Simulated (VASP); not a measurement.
# Majority and minority states of FeSi

FeSi (space group P2₁3, No. 198); a = 4.415 Å. Computed with SCAN in VASP (8 × 8 × 8 k-points). Moments: Fe 1.2 μB, all in one direction. Other orders can lie lower. The curves are smoothed (Gaussian, σ = 0.1 eV). Projections count the spheres around the atoms. Bands go on below the plot.

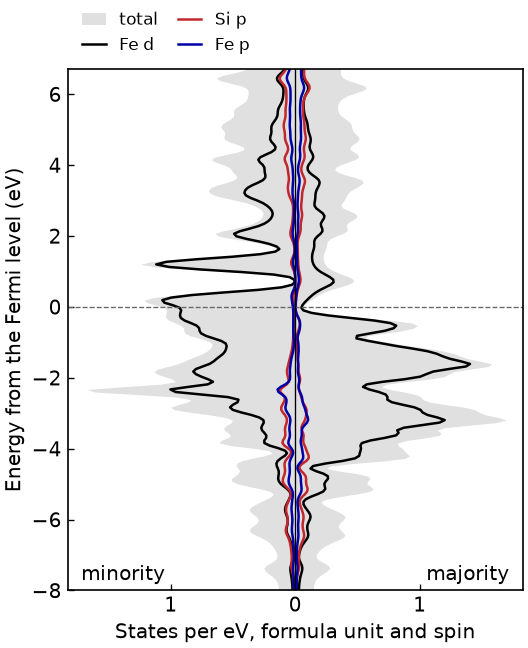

The net spin moment, the surplus of filled majority states, is 1.01 μB per formula unit. At the Fermi level the two spins have 0.056 (majority) and 0.93 (minority) states per eV and formula unit. Minority states prevail there. SCAN tends to exaggerate moments in metals, and gives one to some in which none is measured.

Run time: 2.6 min on 4 MPI ranks of Intel Xeon 6975P-C (Granite Rapids), shared host (VASP, SCF and DOS, SCAN, spin-polarised, FeSi, 8 atoms, k-mesh 8×8×8, cutoff 400 eV).
